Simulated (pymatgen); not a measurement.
# Zn₂In₂S₅ with part of its In replaced by Al

Zn₂In₂S₅ in the trigonal space group R3m; a = 3.850 Å and c = 46.270 Å. Kinematic patterns for Co Kα radiation (1.7903 Å), with 10 %, 20 % and 50 % of the In atoms replaced at random by Al. Each pattern is scaled to its strongest line.

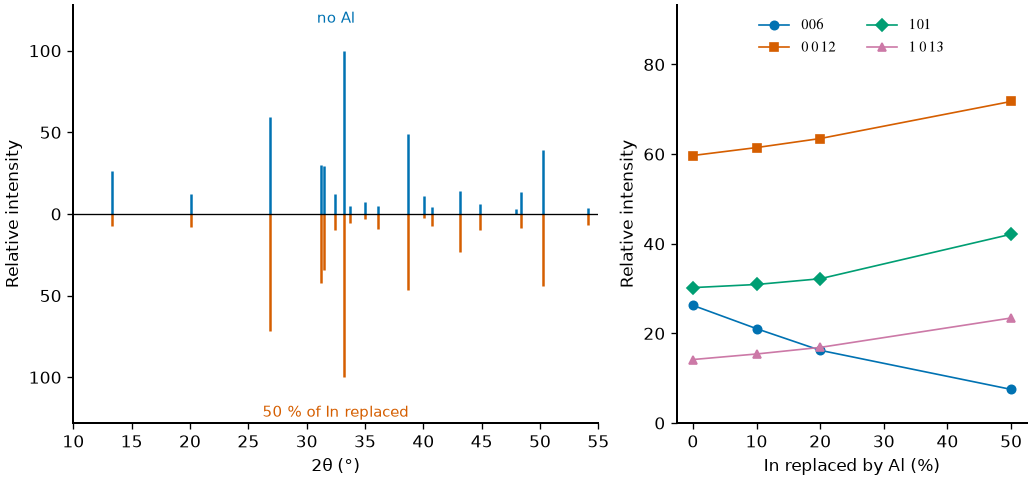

(006) at 13.33° changes most, from 26 % of the strongest line to 8 %. Al has 13 electrons, In 49, so the site scatters X-rays less strongly, and lines in which it adds to or cancels the other atoms grow or fade. The cell was kept fixed, so the lines stay where they are; in a real solid solution the lattice constants would change too and shift them.

Unless a measurement is named, the values are calculated.

What the underlying runs cost (pymatgen, X-ray powder pattern, Zn2In2S5): 4 runs, 1.2 to 1.3 s each, on 1 thread of Arm Neoverse V2, shared host.
